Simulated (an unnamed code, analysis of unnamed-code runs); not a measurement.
# Charge state 0 of V_K in K2TiF6 (P-3m1), part 2 of 2

Aim: the structure, spin and electronic states of V_K in K2TiF6 (P-3m1) with charge 0. The model is a cell of 54 host atoms with 1 K taken out.

unnamed code; plane-wave PAW DFT, r2SCAN; relaxation and single points of a defect supercell.

So far: Starting point; Geometry, r2SCAN.

## (2) Geometry, r2SCAN (continued)

Level of this step: plane-wave PAW DFT, r2SCAN; relaxation of all atoms of a defect supercell; PAW set soft_1 (unnamed code).

The steps of the relaxation:

| step | energy less that of the first step (eV) | largest force component (eV/Å) |
| --- | --- | --- |
| 1 | 0.0000 | 1.8582 |
| 2 | -0.5225 | 0.8023 |
| 3 | -0.7065 | 0.1718 |
| 4 | -0.7216 | 0.1026 |
| 5 | -0.7237 | 0.0123 |
| 6 | -0.7237 | 0.0028 |

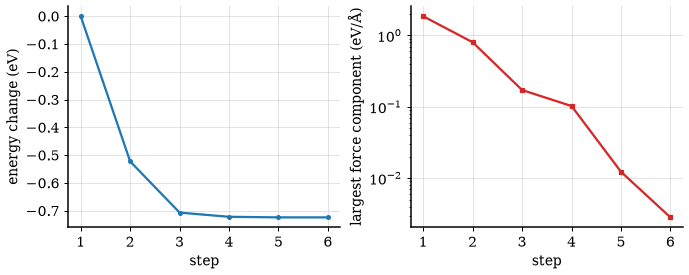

Energy and largest force along the relaxation.

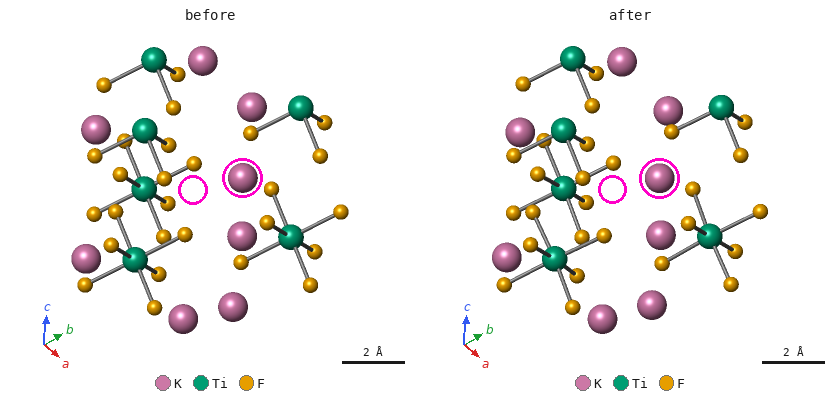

Before and after: the atoms that start within 5 Å of the centre. K28, which moves most, is ringed if it is among them. A ring with no atom in it marks the empty centre.

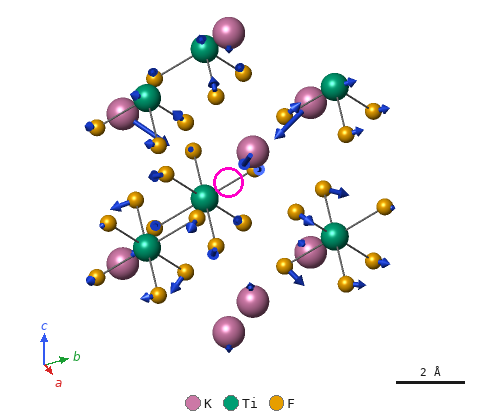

Displacements in the relaxation from the typed sites near the centre, exaggerated; the longest in the cell stands for 0.18 Å. A ring marks the centre wherever it is empty.

The atoms that moved most (Å, from the sites as typed, ahead of the random displacement):

| atom | dx | dy | dz | length |
| --- | --- | --- | --- | --- |
| K28 | -0.135 | -0.078 | -0.092 | 0.181 |
| K29 | 0.000 | 0.156 | -0.092 | 0.181 |
| K30 | 0.135 | -0.078 | -0.091 | 0.181 |
| F47 | 0.085 | -0.002 | -0.027 | 0.089 |
| F52 | -0.043 | -0.072 | -0.027 | 0.088 |
| F11 | -0.056 | -0.033 | -0.060 | 0.088 |
| F18 | 0.000 | 0.065 | -0.059 | 0.088 |
| F15 | 0.057 | -0.032 | -0.059 | 0.088 |

The largest force component ends at 0.0028 eV/Å, within the tolerance of 0.01 eV/Å. The energy fell by 0.72 eV, counted from the randomly displaced start.

The atoms nearest to the centre after the run:

| atom | distance (Å) |
| --- | --- |
| F41 | 2.857 |
| F44 | 2.858 |
| F37 | 2.859 |
| F51 | 2.956 |
| F50 | 2.957 |
| F46 | 2.957 |
| F49 | 2.958 |
| F47 | 2.959 |
| F52 | 2.960 |

## (3) Single point on the relaxed structure

This run also reports how far each state near the gap is spread, and the spin density at the nuclei.

q0_M1.point/input.yaml reads:

```yaml
crystal:
  checkpoint: "../q0_M1.relax_smeared.run"
  host: checkpoint
basis:
  ecutwfc: 500
  xc_grid: 2
hamiltonian:
  xc: r2scan
  pseudopotentials: { kind: paw, paw: { folder: soft_1 } }
kpoints:
  mp_grid: { grid: [1, 1, 1] }
magnetization:
  spin_polarized: true
  initial_magnetization: 1
  spin_locking: { lock_magnetization: hard }
scf:
  occupations: { method: fermi_dirac, width: 0.01 }
  max_iter: 80
output:
  forces: true
  eigenvalues: true
  charged_corrections:
    epsilon: [2.35, 2.35, 2.3]
    static_epsilon: [9.48, 9.48, 10.72]
    defect_position: [0.666667, 0.666667, 0.649848]
  eigenstates: { localisation: true }
  populations: true
  efg: {}
  band_densities: [{ bands: [v1, v1] }, { bands: [c1, c1] }]
  write_density: true
  write_potential: true
  volumetric_format: npy
checkpoint:
  read: "../q0_M1.relax_smeared.run"
  write: "../q0_M1.point.run"
  compress: false
  write_wavefunctions: false
  write_every: 100000
```

Command:

```console
> dft run input.yaml --threads 4 --pin off --max-ram 7536MiB --backend cpu --events-out ev --progress --plain --runs-dir out
```

Numbers of over 12 decimals in the logs are rounded to 6 here.

The log of the run:

```text
[...]
crystal.checkpoint: the structure is that of <dir>, a `relax` run, at its step 6: its result, under r2scan at a charge of 0 e; 53 atoms read, 0 with a starting moment; crystal.structure_sha256 for this input is
[...]
Crystal: 53 atoms, lattice volume = 777.746 Å³
Basis set: ecut = 500 eV, 19761 PW (Γ), exchange–correlation on 150×150×144 points (8 copies of the dense FFT grid, shifted against one another)
Bands: 265, of which v1, the nominal top of the filled ones, is band 212 counted from 1 (211 counted from 0)
Symmetry: 1 space group operations
[...]
k-points: 1
[...]
Stability of the state it starts from, as read at its close in the collinear treatment: not read, because the mixer in use, unlike msr1, does not test its closes by its own steps (another_mixer); its run was given moments
Starting moments: Σ|m| = 1 μB on 53 of 53 sites; this step starts from the density that it was given
[...]
SCF iter   1: F=—  HF=-61223.306516 eV  |F-HF|=—  |Δ(HF+E_count)|=         —  Δρ=3.94e-7 (↑1.03e-7 ↓3.94e-7)  dr2=1.18e-9  dr2_τ=1.15e-11  dr2_m=1.63e-10  M=1.000 μB ∫|m|=1.213 μB  β_m=1.20  ethr=1.00e-12  ⟨swp⟩=3.0  Hψ=1348  notcnv=0
[...]
spin=Collinear: Resta preconditioning applied to the charge; magnetization (m = ρ↑ − ρ↓) channel mixes plain (no charge-response kernel on spin).
SCF iter   2: F=-61223.306516 eV  HF=-61223.306516 eV  |F-HF|=1.46e-10  |Δ(HF+E_count)|=  1.89e-10  Δρ=1.61e-7 (↑1.61e-7 ↓1.12e-7)  dr2=1.16e-10  dr2_τ=9.38e-12  dr2_m=5.89e-11  M=1.000 μB ∫|m|=1.213 μB  ethr=1.00e-12  ⟨swp⟩=5.0  Hψ=1937  notcnv=0
SCF 1 converged in 2 iterations: F = -61223.306516 eV  dr2 = 1.16e-10
[...]
WARN: The input density's exchange-correlation potential varies sharply where the density is thin. Do not read a vacuum level from v_tot or v_xc, or from such a field of the output density. [...]
this state was not tested for a lower state beside it, because the mixer in use, unlike msr1, does not test its closes by its own steps (another_mixer; see scf.mixing.algorithm and scf.lower_state_search)
SCF converged after 2 iterations
Magnetization: 1.0000 μB (212.0000 up, 211.0000 down)
Absolute magnetization: 1.2130 μB (∫|ρ↑−ρ↓|, with the PAW one-centre terms)
[...]
Per-site moments (μB) at R_I (Å): [(-0.000481521, 1.143715), (-0.000481096, 1.143543), (-0.000480076, 1.143872), [... 50 left out ...]
Free energy (F): -61223.306516 eV
[...]
Internal energy: -61223.299099 eV  (E = F + TS)
E sigma→0 (E₀):  -61223.302808 eV
Entropy (-TS):   -0.007417 eV (-0.140 meV/atom)
Fermi energy:    0.736927 (↑ 3.422900, ↓ 0.736922) eV
[...]
--- Forces (eV/Å), atoms counted from 1 ---
  atom   1  K     -0.00038055    -0.00064588     0.00036282
  atom   2  K     -0.00074905     0.00014085     0.00094284
  [... 15 atoms left out ...]
  atom  18  F     -0.00017656    -0.00100867    -0.00054380
  [... 18 atoms left out ...]
  atom  37  F      0.00006177     0.00045204    -0.00050910
  [... 3 atoms left out ...]
  atom  41  F      0.00000692     0.00032690     0.00059914
  [... 2 atoms left out ...]
  atom  44  F     -0.00147548    -0.00049677    -0.00062175
  [... 1 atom left out ...]
  atom  46  F     -0.00037093    -0.00039223    -0.00085924
  atom  47  F     -0.00064609    -0.00010032     0.00006781
  [... 1 atom left out ...]
  atom  49  F      0.00029297    -0.00056522    -0.00111368
  atom  50  F      0.00109555    -0.00041467    -0.00035357
  atom  51  F      0.00102097    -0.00016586     0.00027459
  atom  52  F      0.00022676     0.00048919    -0.00016136
  [... 1 atom left out ...]
  max |Σ_I F_I| component: 1.22e-3 eV/Å
--- PAW observables at the nuclei: V_zz in 10²¹ V/m², potentials from the cell's mean, atoms counted from 1 ---
  [... 34 lines on atoms farther from the defect left out ...]
  atom  18  F  V_zz =    +3.975619   η = 0.9270   by run symmetry: allowed
            electrostatic potential = -735.709383 V   contact ρ = 3127.869415 e/Å³   contact ρ_s (e/Å³): all electrons +0.015327, valence +0.059302
  [... 36 lines on atoms farther from the defect left out ...]
  atom  37  F  V_zz =    +3.093233   η = 0.8252   by run symmetry: allowed
[...]
atom  41  F  V_zz =    +3.087973   η = 0.8340   by run symmetry: allowed
[...]
atom  44  F  V_zz =    +3.092754   η = 0.8255   by run symmetry: allowed
[...]
atom  46  F  V_zz =    +3.661324   η = 0.5591   by run symmetry: allowed
[...]
atom  47  F  V_zz =    +3.657938   η = 0.5581   by run symmetry: allowed
[...]
atom  49  F  V_zz =    +3.656407   η = 0.5629   by run symmetry: allowed
[...]
atom  50  F  V_zz =    +3.657284   η = 0.5607   by run symmetry: allowed
[...]
atom  51  F  V_zz =    +3.670674   η = 0.5462   by run symmetry: allowed
[...]
atom  52  F  V_zz =    +3.669786   η = 0.5449   by run symmetry: allowed
[...]
--- Band table (eV) ---
[...]
--- Löwdin populations: 53 sites ---
  site symbol       q [e]    m [muB]
     0      K      8.1473    -0.0009
     1      K      8.1473    -0.0009
  [... 15 atoms left out ...]
    17      F      7.5034     0.0225
  [... 18 atoms left out ...]
    36      F      7.5038     0.0262
  [... 3 atoms left out ...]
    40      F      7.5035     0.0263
  [... 2 atoms left out ...]
    43      F      7.5037     0.0262
  [... 1 atom left out ...]
    45      F      7.5007     0.0311
    46      F      7.5010     0.0311
  [... 1 atom left out ...]
    48      F      7.5007     0.0312
    49      F      7.5008     0.0312
    50      F      7.5011     0.0304
    51      F      7.5013     0.0304
  [... 1 atom left out ...]
  spilling = 0.002590 (of n_electrons = 423.000000)
--- Band densities, each state counted as filled ---
  window                                       electrons  max residual (eV)  cut levels
  bands: [v1, v1]                    1.000000 + 1.000000             8.5e-9           1
  bands: [c1, c1]                    1.000000 + 1.000000             2.8e-6           0
```

Run time: 24 s. Hardware: 4 threads of Arm Neoverse V1, shared host; peak memory 1.8 GiB; 92 s of CPU time.

From eigenstates.tsv, first k-point; energies on the run's zero. The participation number counts the atoms that a state is spread over, of 53; bands count from 0.

| spin | band | energy (eV) | occupation | participation | largest share on | share |
| --- | --- | --- | --- | --- | --- | --- |
| down | 205 | 0.635 | 1.00 | 19.7 | F17 | 0.11 |
| down | 206 | 0.656 | 1.00 | 19.4 | F48 | 0.11 |
| down | 207 | 0.664 | 1.00 | 24.8 | F19 | 0.06 |
| down | 208 | 0.665 | 1.00 | 25.1 | F27 | 0.08 |
| down | 209 | 0.707 | 0.95 | 24.7 | F13 | 0.09 |
| down | 210 | 0.708 | 0.95 | 24.4 | F12 | 0.08 |
| down | 211 | 0.759 | 0.10 | 33.3 | F12 | 0.04 |
| down | 212 | 6.199 | 0.00 | 9.2 | Ti34 | 0.15 |
| down | 213 | 6.251 | 0.00 | 8.6 | Ti9 | 0.21 |
| down | 214 | 6.251 | 0.00 | 8.4 | Ti7 | 0.21 |
| down | 215 | 6.258 | 0.00 | 7.8 | Ti35 | 0.23 |
| up | 206 | 0.581 | 1.00 | 22.3 | F53 | 0.09 |
| up | 207 | 0.605 | 1.00 | 21.7 | F10 | 0.09 |
| up | 208 | 0.607 | 1.00 | 22.1 | F13 | 0.09 |
| up | 209 | 0.614 | 1.00 | 34.6 | F39 | 0.04 |
| up | 210 | 0.636 | 1.00 | 25.2 | F24 | 0.07 |
| up | 211 | 0.636 | 1.00 | 25.6 | F41 | 0.08 |
| up | 212 | 6.202 | 0.00 | 9.2 | Ti34 | 0.15 |
| up | 213 | 6.250 | 0.00 | 9.0 | Ti9 | 0.17 |
| up | 214 | 6.250 | 0.00 | 8.9 | Ti7 | 0.16 |
| up | 215 | 6.258 | 0.00 | 8.5 | Ti35 | 0.19 |
| up | 216 | 6.258 | 0.00 | 8.1 | Ti33 | 0.17 |

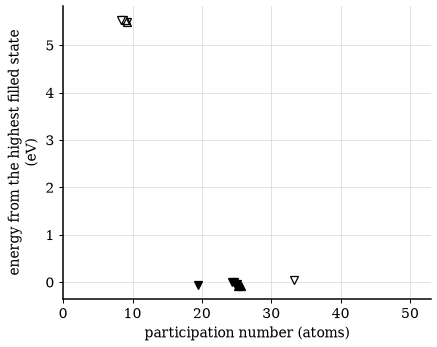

States next to the filling edge at the first k-point: energy against spread. Filled marks are occupied, open marks empty; triangles up and down are the spins.

Löwdin populations of the atoms near the centre, and their excess over far atoms of the same element, which can also hold differences between inequivalent host sites (the log counts sites from 0):

| atom | distance from the centre (Å) | electrons | excess |
| --- | --- | --- | --- |
| F41 | 2.86 | 7.503 | -0.023 |
| F44 | 2.86 | 7.504 | -0.023 |
| F37 | 2.86 | 7.504 | -0.023 |
| F51 | 2.96 | 7.501 | -0.025 |
| F50 | 2.96 | 7.501 | -0.026 |
| F46 | 2.96 | 7.501 | -0.026 |
| F49 | 2.96 | 7.501 | -0.026 |
| F47 | 2.96 | 7.501 | -0.026 |

The largest moments in the atoms' spheres: F12 0.05, F16 0.05, F10 0.05, F13 0.05, F17 0.05, F14 0.05 μB.

Contact couplings A = (2/3) μ0 ge μB gN μN ρs / (2S h), for each element's most abundant magnetic isotope:

| atom | isotope | distance from the centre (Å) | contact spin density (e/Å³) | A (MHz) |
| --- | --- | --- | --- | --- |
| F12 | 19F | 4.97 | 0.0368 | 22.9 |
| F16 | 19F | 4.97 | 0.0367 | 22.9 |
| F10 | 19F | 4.96 | 0.0361 | 22.5 |
| F13 | 19F | 4.96 | 0.0360 | 22.5 |
| F17 | 19F | 4.97 | 0.0358 | 22.3 |
| F14 | 19F | 4.96 | 0.0352 | 21.9 |
| F48 | 19F | 4.88 | 0.0297 | 18.5 |
| F45 | 19F | 4.88 | 0.0296 | 18.5 |
| F53 | 19F | 4.88 | 0.0289 | 18.0 |
| F49 | 19F | 2.96 | 0.0221 | 13.8 |

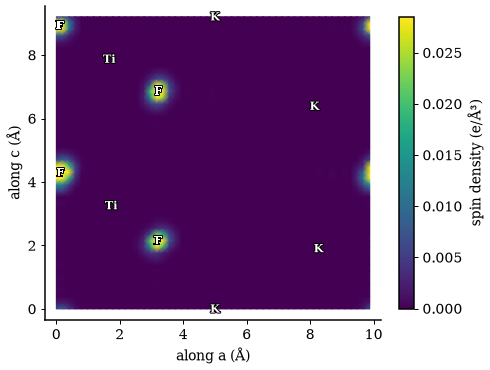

Spin density in the ac plane at fractional y = 0.667, through the centre, with atoms of K and Ti and F within 0.45 Å of it.

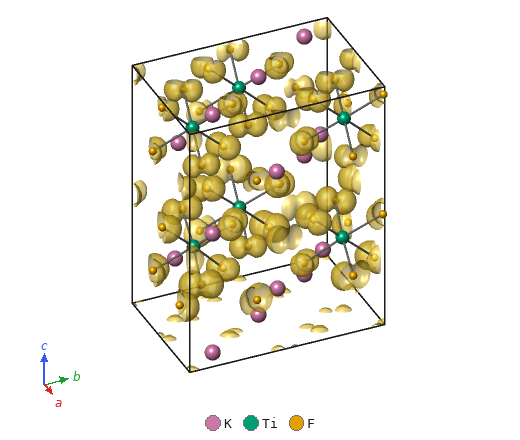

Surface of spin density = 0.0084 e/Å³, which holds about 70 % of the integral of its size.

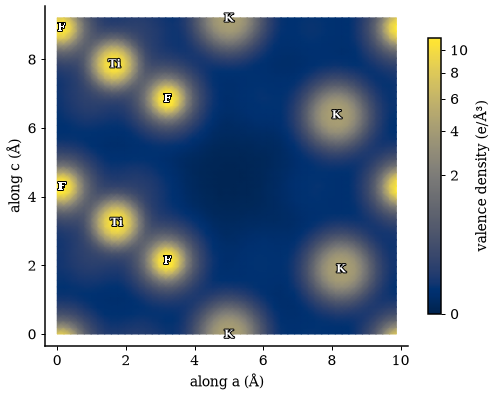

Valence density in the ac plane at fractional y = 0.667, through the centre, with atoms of K and Ti and F within 0.45 Å of it. It is the smooth field of the valence electrons, not physical close to the nuclei. The colour scale is stretched toward low values.

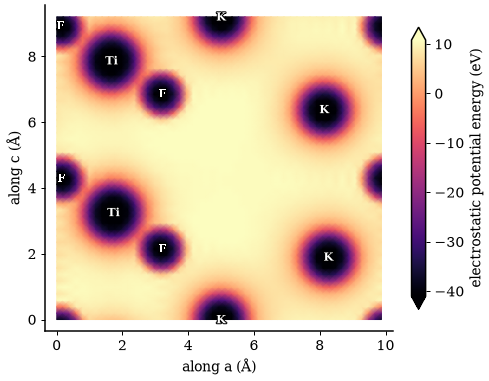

Electrostatic potential energy in the ac plane at fractional y = 0.667, through the centre, with atoms of K and Ti and F within 0.45 Å of it. With pseudopotentials it is smooth inside the atoms' cores, unlike the true potential.

From the caveats of place-levels on the r2SCAN run of this state at the zone centre alone, each cut to its opening words:

- charge 0 (1 μB): its only k-point is the zone centre, where a defect's energies can be off by tenths of an eV or more
- charge 0 (1 μB): its displacements don't fall off away from the defect: farther atoms stand 0.05 Å off the host's places
- charge 0 (1 μB): flagged: stability check not made

## (4) Summary of results

| Quantity | Value |
| --- | --- |
| charge | 0 |
| total moment | 1.00 μB, locked in the input |
| energy gained in the first finished relaxation of this state as set up | 0.72 eV, from the randomly displaced start |
| largest displacement from the ideal sites | 0.18 Å |
| atoms nearest to the centre | F 2.86, F 2.86, F 2.86, F 2.96, F 2.96, F 2.96, F 2.96, F 2.96, F 2.96 Å |
| states at the filling edge | filled in part |
| largest moment in an atom's sphere | 0.05 μB on F12; 5 others come within a tenth of that |

At charge 0 the cell relaxes by 0.72 eV from its start (a figure that depends in part on that start) in its first finished relaxation; after the last one (r2SCAN) atoms stand up to 0.18 Å from the ideal sites. place-levels (r2SCAN) holds charge 0 at 1 μB, and puts (0/−1) at 0.23 eV above the valence top, with a gap of 5.47 eV. The energy fell by 0.724 eV from the randomly displaced start; against the sites as typed, K28 ends farthest off, by 0.18 Å. Under r2SCAN at the zone centre alone, some levels at the filling edge are filled in part, under a smearing of 0.01 eV. Under r2SCAN the spin or a carrier reads as spread out; as far as it is, those hyperfine couplings shrink as the cell grows and aren't those of a centre alone. Keep in mind: sampling at the zone centre alone can move energies of charged and open-shell states by tenths of an eV or more in cells of this size; r2SCAN makes the gap too small and tends to spread out bound carriers.

[Logs are printed without paths, hosts, clocks, repeated set-up lines and the standing remarks that a program may print on its own settings, such as how far it seeks lower states.]

[Hosts, paths, dates, database ids (printed as entryN), source tags and the programs' standing remarks are cut or masked in the printed files.]

[A defect's name tells the site on which it was built; relaxed atoms can leave that site.]

[For some hosts the program warned that the k-mesh of the response run may be too coarse for force constants and the static dielectric constant; such warnings are not shown here.]
